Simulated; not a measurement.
## How KClO2 absorbs and reflects light

Aim: the dielectric function of KClO2, and the optical constants that follow from it.

Calculated with an electronic-structure code; DFT, PBEsol, plane-wave PAW, default files, scalar-relativistic, independent-particle optical response without local fields.

### Step 1. The starting structure

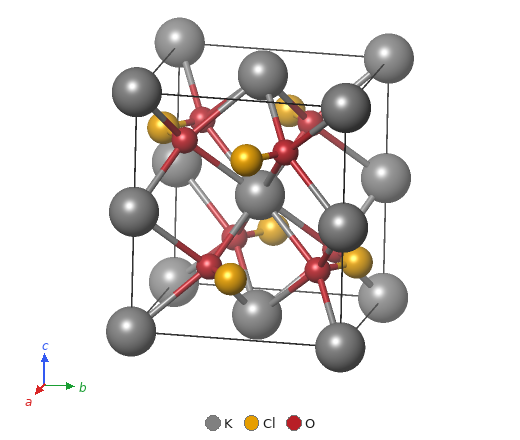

The starting structure, seen slightly off an axis (potassium grey, chlorine orange, oxygen red). This picture shows the conventional cell, with its axes. Some periodic images of atoms are drawn too.

### Step 2. Ground state and bands

The self-consistent density comes first; it also tells whether there is a gap, which decides the occupations and the need for a Drude term.

This step: DFT, PBEsol, plane-wave PAW, default files, scalar-relativistic, ground state.

input.yaml reads:

```yaml
crystal:
  lattice:
    - [3.0723, -3.1899, 0.0]
    - [3.0723, 3.1899, 0.0]
    - [0.0, 0.0, 7.3755]
  atoms:
    - { symbol: K, position: [0.0, 0.0, 0.5] }
    - { symbol: K, position: [0.0, 0.0, 0.0] }
    - { symbol: Cl, position: [0.46861, 0.53139, 0.75] }
    - { symbol: Cl, position: [0.53139, 0.46861, 0.25] }
    - { symbol: O, position: [0.8816, 0.531, 0.25] }
    - { symbol: O, position: [0.1184, 0.469, 0.75] }
    - { symbol: O, position: [0.531, 0.8816, 0.75] }
    - { symbol: O, position: [0.469, 0.1184, 0.25] }
kpoints:
  mp_grid: { grid: [6, 6, 4] }
  band_path:
    path:
      - [[0.0, 0.0, 0.0], [0.4819066, 0.4819066, 0.0], [0.0, 0.5, 0.0], [0.0, 0.5, 0.5], [0.4819066, 0.4819066, 0.5], [0.0, 0.0, 0.5], [0.0, 0.0, 0.0], [-0.5, 0.5, 0.0], [-0.4819066, 0.5180934, 0.0], [-0.4819066, 0.5180934, 0.5], [-0.5, 0.5, 0.5], [-0.5, 0.5, 0.0]]
      - [[0.0, 0.0, 0.5], [-0.5, 0.5, 0.5]]
    npoints: 4
scf:
  occupations: { method: fermi_dirac, width: 0.05 }
  n_extra_bands: 12
hamiltonian:
  xc: pbesol
  pseudopotentials: { kind: paw }
output:
  forces: true
  stress: true
  populations: true
  write_bands: true
```

Launch:

```
$ dft run input.yaml --threads 4 --pin off --max-ram 8192MiB --backend cpu --events-out ev --progress --plain --runs-dir out
```

Numbers of over 12 decimals in the logs are rounded to 6 here.

Output:

```text
scf.n_extra_bands = 12 over 28 filled bands (N_el = 56.0): the run solves 40 bands
Engine: dft, x86_64-unknown-linux-gnu
Pseudopotentials: kind: paw
Pseudopotential: K, paw, valence charge 9, recommended cutoff 420 eV (normal), K.paw
Pseudopotential: Cl, paw, valence charge 7, recommended cutoff 420 eV (normal), Cl.paw
Pseudopotential: O, paw, valence charge 6, recommended cutoff 420 eV (normal), O.paw
Functional definition: PBEsol
  exchange = pbesol_x
  correlation = pbesol_c
Crystal: 8 atoms, lattice volume = 144.565 Å³
Basis set: ecut = 420 eV, 2837 PW (Γ), exchange–correlation on 60×60×100 points (8 copies of the dense FFT grid, shifted against one another)
Bands: 40, of which v1, the nominal top of the filled ones, is band 28 counted from 1 (27 counted from 0)
Symmetry: 8 space group operations
Space group: Cmcm (ITA 63), of the structure as read, at distance tolerance 5.2e-5 Å
k-points: 39 of 144
Non-local potential: K, projectors of the file, l = 0: 3, l = 1: 2, l = 2: 2
Non-local potential: Cl, projectors of the file, l = 0: 2, l = 1: 2, l = 2: 2
Non-local potential: O, projectors of the file, l = 0: 2, l = 1: 2, l = 2: 1
PAW form: soft (Blöchl's): semilocal exchange-correlation on the pseudo side does not see the compensation charge
PAW frozen core: K, regenerated for the run's functional, and the local potential with it (the file was generated under x = pbe(κ = 0.804, μ = 0.219515), c = pbe(β = 0.066725))
PAW frozen core: Cl, regenerated for the run's functional, and the local potential with it (the file was generated under x = pbe(κ = 0.804, μ = 0.219515), c = pbe(β = 0.066725))
PAW frozen core: O, regenerated for the run's functional, and the local potential with it (the file was generated under x = pbe(κ = 0.804, μ = 0.219515), c = pbe(β = 0.066725))
PAW one-centre angular grid: K, 110 points (default); XC on 64 Gauss nodes
PAW one-centre angular grid: Cl, 110 points (default); XC on 64 Gauss nodes
PAW one-centre angular grid: O, 110 points (default); XC on 64 Gauss nodes
Initial density: superposition of atomic densities (neutral atoms: chi_scale 0, normalization atom), corrected by the library's trained network
Initial wavefunctions: pseudopotential atomic-orbital guess
Functional: x = pbesol(κ = 0.804, μ = 0.123457), c = pbesol(β = 0.046)
SCF iter   1: F=—  HF=-7392.749186 eV  |F-HF|=—  |Δ(HF+E_count)|=         —  Δρ=9.13e-3  dr2=8.88e-2  ethr=1.77e-3  ⟨swp⟩=6.6  Hψ=7597  notcnv=0  defer=28
preconditioner: auto → Resta (q_TF=auto, 2.329 Å⁻¹)  ε∞=3.2  [insulator: Δε(μ)=2.141 eV  Ē_g=14.407 eV  σ=0.050 eV  W_gap=1.00  n_scr=36 (ndim 8)  ℏωp=21.4 eV  f_vac=0.079  D(μ)=0.00/eV (n_scr^D=0)  ε∞_Penn≈3.2]
SCF iter   2: F=—  HF=-7392.728793 eV  |F-HF|=—  |Δ(HF+E_count)|=   2.04e-2  Δρ=2.65e-3  dr2=7.02e-3  ethr=1.59e-4  ⟨swp⟩=2.0  Hψ=2787  notcnv=0  defer=250
SCF iter   3: F=—  HF=-7392.728020 eV  |F-HF|=—  |Δ(HF+E_count)|=   7.73e-4  Δρ=1.13e-3  dr2=1.15e-3  ethr=1.25e-5  ⟨swp⟩=2.1  Hψ=1877  notcnv=0  defer=250
SCF iter   4: F=—  HF=-7392.728290 eV  |F-HF|=—  |Δ(HF+E_count)|=   2.70e-4  Δρ=2.71e-4  dr2=8.31e-5  ethr=2.06e-6  ⟨swp⟩=2.3  Hψ=1993  notcnv=0  defer=250
SCF iter   5: F=—  HF=-7392.728402 eV  |F-HF|=—  |Δ(HF+E_count)|=   1.13e-4  Δρ=5.07e-5  dr2=4.23e-6  ethr=1.48e-7  ⟨swp⟩=2.0  Hψ=2020  notcnv=0  defer=250
SCF iter   6: F=—  HF=-7392.728407 eV  |F-HF|=—  |Δ(HF+E_count)|=   4.92e-6  Δρ=1.03e-5  dr2=1.65e-7  ethr=7.56e-9  ⟨swp⟩=2.1  Hψ=2137  notcnv=0  defer=250
SCF iter   7: F=-7392.728408 eV  HF=-7392.728408 eV  |F-HF|=1.01e-8  |Δ(HF+E_count)|=   3.24e-7  Δρ=2.32e-6  dr2=6.68e-9  ethr=1.79e-10  ⟨swp⟩=9.8  Hψ=7734  notcnv=0
SCF 1 converged in 7 iterations: F = -7392.728408 eV  dr2 = 6.68e-9
  greatest PAW one-centre occupation: 0.986 electrons in one spin orbital (limit 2), on the K atom at site 1 (counted from 0), in its partial waves of l = 0
NSCF: frozen V_eff on 50 k-points
SCF converged after 7 iterations
Free energy (F): -7392.728408 eV
Harris-Foulkes:  -7392.728408 eV  (|F-HF|=1.01e-8)
Internal energy: -7392.728408 eV  (E = F + TS)
E sigma→0 (E₀):  -7392.728408 eV
Fermi energy:    5.780312 eV
--- Per-component energies (eV) ---
  E_band       = -362.171880
  E_kinetic    = 1531.749012
  E_local      = -3329.183932  (includes V_loc(G=0)·N_el)
  E_nonlocal   = 279.640577
  E_hartree    = 1146.435154
  E_xc         = -769.109112
  E_vxc        = -942.298545  (∫ρ·V_xc dr)
  E_paw        = -3415.028230  (= ΣΔE_a)
  E_vpaw       = -194.958293  (= ΣTr[D̂ρ^β])
  E_aug_tail   = 0.009684  (compensation charges beyond the density's cutoff)
  E_ewald      = -2837.755345
  E_core_change = 0.513786  (= ΣΔE_core)
  E_smearing   = -0.000000  (= −TS)
  E_closure    = -0.000000  (closes the sum)
  Σ components = -7392.728408   (vs F -7392.728408, Δ=0.00e0)
--- Forces (eV/Å), atoms counted from 1 ---
  atom   1  K      0.00000000     0.00000000     0.00000000
  atom   2  K      0.00000000     0.00000000     0.00000000
  atom   3  Cl     0.00000000    -0.40673687     0.00000000
  atom   4  Cl     0.00000000     0.40673687     0.00000000
  atom   5  O      0.35702650    -0.19055336     0.00000000
  atom   6  O     -0.35702650     0.19055336     0.00000000
  atom   7  O      0.35702650     0.19055336     0.00000000
  atom   8  O     -0.35702650    -0.19055336     0.00000000
  max |Σ_I F_I| component: 5.55e-17 eV/Å
--- Stress (GPa, compression-positive) ---
        1.322321       0.000000       0.000000
        0.000000       0.501438       0.000000
        0.000000       0.000000      -0.229041
  P = ⅓ Tr σ = 0.5316 GPa (5.316 kbar)
--- Band table (eV; the first three rows and the last of 39) ---
  k-point 0: bands = [... 24 lower, 1.7682, 1.7979, 4.2074, 4.6982, 7.8357, 9.1626, 9.4358, 9.5853, ... 8 higher]
  k-point 1: bands = [... 24 lower, 1.7376, 1.7547, 4.2737, 4.6193, 8.0446, 8.9964, 9.4532, 9.5594, ... 8 higher]
  k-point 2: bands = [... 24 lower, 1.6797, 1.6797, 4.4403, 4.4403, 8.5393, 8.5393, 9.5020, 9.5020, ... 8 higher]
  k-point 38: bands = [... 24 lower, 2.0985, 2.0985, 3.8042, 3.8042, 6.9947, 6.9947, 7.0778, 7.0778, ... 8 higher]
--- Löwdin populations: 8 sites ---
  site symbol       q [e]
     0      K      8.2258
     1      K      8.2258
     2     Cl      5.9327
     3     Cl      5.9327
     4      O      6.7422
     5      O      6.7422
     6      O      6.7422
     7      O      6.7422
  spilling = 0.012759 (of n_electrons = 56.000000)
```

The job ended after 14 s (4 threads of AMD EPYC (Zen 3), shared host; peak memory 0.57 GiB).

The column dr2 measures how far the density is from self-consistency, as an energy; F and HF (Harris–Foulkes) agree once it is small.

This step gave:

- free energy: -7392.7284 eV
- Fermi energy: 5.780 eV
- gap by band count: 2.188 eV
- electrons: 56
- symmetry operations: 8
- pressure: 0.5316 GPa
- gap on the k-mesh: 2.188 eV
- volume: 144.6 Å³
- gap on the path: 2.188 eV
- least direct gap on the path: 2.922 eV

There is a gap, 2.19 eV on the path, so no carriers' term is needed. The cell is left with a pressure of 0.5 GPa and forces up to 0.41 eV/Å, as it stands unrelaxed at this level.

The electronic bands at the labelled points (eV, zero at the Fermi level; v1 is the highest filled band, c1 the lowest empty one):

```csv
point,v4,v3,v2,v1,c1,c2,c3,c4
Γ,-4.01,-3.98,-1.57,-1.08,2.06,3.38,3.65,3.81
X,-3.73,-3.63,-1.99,-1.86,1.11,1.26,1.31,1.32
S,-4.09,-3.91,-1.66,-1.56,1.36,1.83,3.05,3.25
R,-4.01,-4.01,-1.66,-1.66,1.63,1.63,3.21,3.21
A,-3.68,-3.68,-1.97,-1.97,1.22,1.22,1.31,1.31
Z,-4.10,-4.10,-1.34,-1.34,2.76,2.76,3.72,3.72
Γ,-4.01,-3.98,-1.57,-1.08,2.06,3.38,3.65,3.81
Y,-3.73,-3.63,-1.99,-1.86,1.11,1.25,1.30,1.31
X1,-3.73,-3.63,-1.99,-1.86,1.11,1.26,1.31,1.32
A1,-3.68,-3.68,-1.97,-1.97,1.22,1.22,1.31,1.31
T,-3.68,-3.68,-1.98,-1.98,1.21,1.21,1.30,1.30
Y,-3.73,-3.63,-1.99,-1.86,1.11,1.25,1.30,1.31
jump to Z,-4.10,-4.10,-1.34,-1.34,2.76,2.76,3.72,3.72
T,-3.68,-3.68,-1.98,-1.98,1.21,1.21,1.30,1.30
```

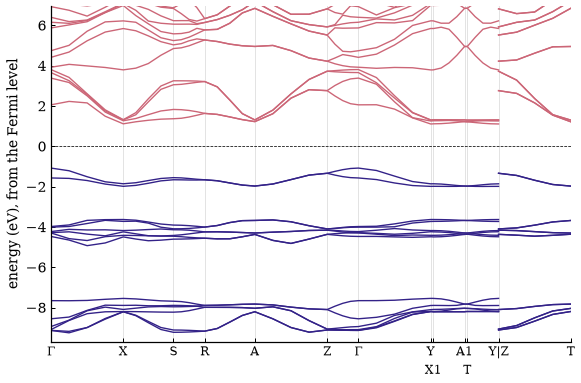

Electronic bands along the path; lines of filled and empty bands in two colours.

### Step 3. Spectrum

The spectrum is a sum over vertical transitions between filled and empty bands at the fixed density, so many empty bands are needed.

This step: DFT, PBEsol, plane-wave PAW, default files, scalar-relativistic, independent-particle optical response without local fields.

input.yaml, the sections that differ from step 2:

```yaml
kpoints:
  mp_grid: { grid: [6, 6, 4] }
scf:
  occupations: { method: fixed }
output:
  optics:
    e_range: [0, 14]
    de: 0.05
    sigma: 0.1
    nscf_kmesh: { grid: [6, 6, 4] }
    bands: { spectra_wanted_up_to: 14 }
# crystal, hamiltonian: as in step 2
```

Output:

```text
[...]
Crystal: 8 atoms, lattice volume = 144.565 Å³
Basis set: ecut = 420 eV, 2837 PW (Γ)
Bands: 36, of which v1, the nominal top of the filled ones, is band 28 counted from 1 (27 counted from 0)
Symmetry: 8 space group operations
[...]
k-points: 39 of 144
[...]
SCF iter   1: F=—  HF=-7392.749548 eV  |F-HF|=—  |Δ(HF+E_count)|=         —  Δρ=9.18e-3  dr2=8.98e-2  ethr=1.77e-3  ⟨swp⟩=5.0  Hψ=5504  notcnv=0  defer=194
[...]
SCF iter  10: F=-7392.728460 eV  HF=-7392.728460 eV  |F-HF|=2.73e-12  |Δ(HF+E_count)|=  1.91e-11  Δρ=1.52e-8  dr2=3.53e-13  ethr=1.00e-12  ⟨swp⟩=10.2  Hψ=5573  notcnv=0
SCF 1 converged in 10 iterations: F = -7392.728460 eV  dr2 = 3.53e-13
[...]
NSCF: frozen V_eff on 39 k-points
[...]
output.optics: what the bands over the 71 summed would add to eps1, eps2 and the energy-loss function is held between a lower and an upper bound (9 Lanczos steps). eps1, eps2 and their loss function (loss_summed_bands) are given on every row as the summed bands alone make them. Along an axis, on a row where the two bounds hold the loss function to about 1 % of the greater of itself and 0.5 % of |1/eps|, its cell (loss_completed) is given, with the completed eps1 and eps2 that it is formed of (a cell that is left empty reads nan in the table and null in the record). The two bounds hold it so along every axis on all 281 rows up to 14.000 eV. [rest of the remark cut]
SCF converged after 10 iterations
Free energy (F): -7392.728460 eV
[...]
Internal energy: -7392.728460 eV  (E = F + TS)
E sigma→0 (E₀):  -7392.728460 eV
Fermi energy:    4.698257 eV
[...]
--- Band table (eV; the first three rows and the last of 39) ---
  k-point 0: bands = [... 24 lower, 1.7682, 1.7979, 4.2074, 4.6983, 7.8358, 9.1627, 9.4359, 9.5854, ... 4 higher]
  k-point 1: bands = [... 24 lower, 1.7377, 1.7548, 4.2737, 4.6193, 8.0448, 8.9964, 9.4534, 9.5595, ... 4 higher]
  k-point 2: bands = [... 24 lower, 1.6797, 1.6797, 4.4403, 4.4403, 8.5394, 8.5394, 9.5021, 9.5021, ... 4 higher]
  k-point 38: bands = [... 24 lower, 2.0985, 2.0985, 3.8043, 3.8043, 6.9947, 6.9947, 7.0778, 7.0778, ... 4 higher]
```

Run time: 2.7 min. Hardware: 4 threads; peak memory 1.7 GiB; 9.5 min of CPU time.

Read-outs, printed or worked out from the files:

* electronic dielectric constant ε∞, mean over x, y and z (by symmetry where fewer were run): 3.037
* absorption onset, first axis (α over 10⁴ cm⁻¹, or the direct gap if that lies higher): 4.530 eV
* main peak of Im epsilon, first axis: 6.063 eV
* photocurrent from vertical transitions in a film 500 nm thick on a perfect mirror (two passes), AM1.5G, no front reflection, all carriers collected: 0.4059 mA/cm²
* least direct gap on the mesh: 2.922 eV
* bands summed: 71
* spectra valid up to: 19.58 eV
* program's estimate of the k-sum error in Im epsilon: 0.05 %
* electrons in the f-sum: 35.10

The Im ε has structure finer than the step of the table below, so its rows give means over 1 eV, whole bins alone (the curve runs from 0 to 14 eV). Peaks (eV: height): E ∥ x 6.0: 8.55, 9.6: 5.32; E ∥ y 5.9: 2.46, 9.5: 6.04, 12.2: 2.75; E ∥ z 3.4: 0.521, 5.8: 1.05, 7.7: 0.981, 10.2: 3.04, 11.9: 3.23.

Im ε against photon energy; means over each step:

```
photon energy (eV)   E ∥ x    E ∥ y  E ∥ z
                 2       0        0      0
                 3  0.0170  0.00955  0.195
                 4  0.0457    0.147  0.350
                 5    1.33    0.911  0.152
                 6    6.72     1.78  0.698
                 7    3.73    0.730  0.436
                 8    1.81    0.786  0.709
                 9    1.92     2.03  0.803
                10    4.28     4.43   2.32
                11    2.85     2.57   1.81
                12    2.56     2.22   2.71
                13    1.82     1.57   1.17
```

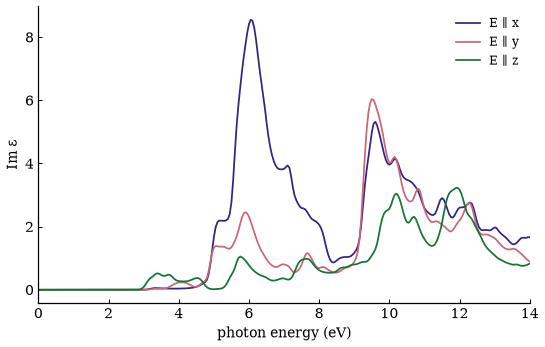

Im ε, plotted against photon energy.

Table of Re ε by photon energy:

| photon energy (eV) | E ∥ x | E ∥ y | E ∥ z |
| --- | --- | --- | --- |
| 0 | 3.75 | 2.89 | 2.47 |
| 1 | 3.80 | 2.91 | 2.49 |
| 2 | 3.95 | 2.99 | 2.56 |
| 3 | 4.29 | 3.17 | 2.93 |
| 4 | 4.96 | 3.48 | 2.48 |
| 5 | 7.50 | 4.25 | 2.67 |
| 6 | 5.19 | 2.58 | 2.39 |
| 7 | 1.23 | 2.78 | 2.79 |
| 8 | 1.02 | 3.19 | 2.60 |
| 9 | 3.67 | 5.39 | 3.17 |
| 10 | 1.48 | 1.61 | 3.35 |
| 11 | 0.353 | 0.551 | 1.79 |
| 12 | 0.721 | 1.46 | 1.16 |
| 13 | 0.355 | 0.645 | 0.723 |
| 14 | 0.634 | 1.16 | 1.57 |

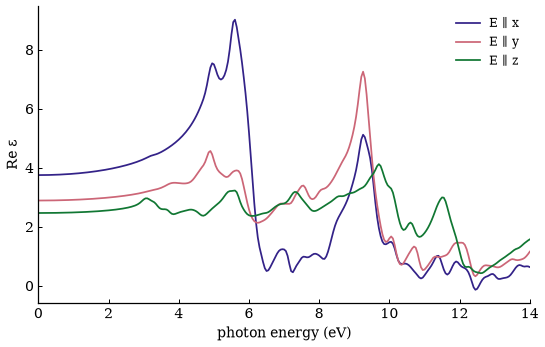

Re ε, plotted against photon energy.

[end of part 1 of 2]

[Logs are printed without paths, hosts, clocks, repeated set-up lines and the standing remarks that a program may print on its own settings, such as how far it seeks lower states.]

[Hosts, paths, dates, database ids (printed as entryN), source tags and the programs' standing remarks are cut or masked in the printed files.]
